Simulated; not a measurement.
# Heat capacity of Sr from its phonons

Strontium (Sr) in the cubic space group Fm3̄m, with a = 6.040 Å. The phonons behind the curve were computed with PBE from force constants that density-functional perturbation theory gave on 4 × 4 × 4 wavevectors (a plane-wave cutoff of 762 eV and 12 × 12 × 12 k-points).

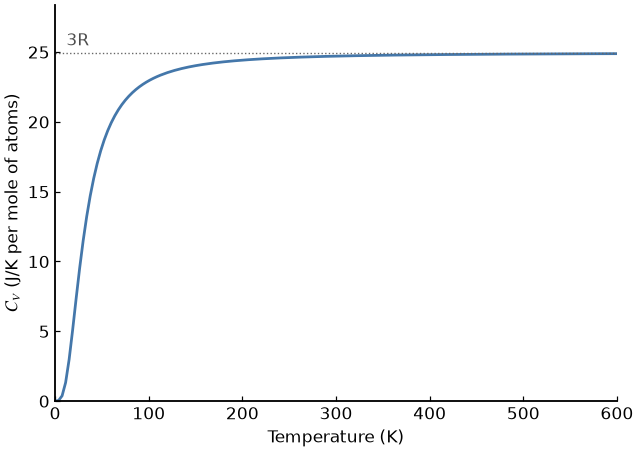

At 300 K the heat capacity is 24.7 J/K per mole of atoms, 99 % of the classical 3R = 24.9. Half of 3R is reached at 32 K and 90 % at 89 K. The highest phonon frequency is 101 cm⁻¹, which corresponds to 146 K: far below that temperature the stiffest modes are hardly excited. The calculation is harmonic and at constant volume, so a measured heat capacity at constant pressure lies somewhat higher at high temperature.

Run time: 1.7 min on 4 threads of Intel Xeon at 2.70GHz, shared host (DFPT phonons, PBE, Sr, 1 atom, k-mesh 12×12×12, cutoff 761.9 eV, q-mesh 4×4×4).
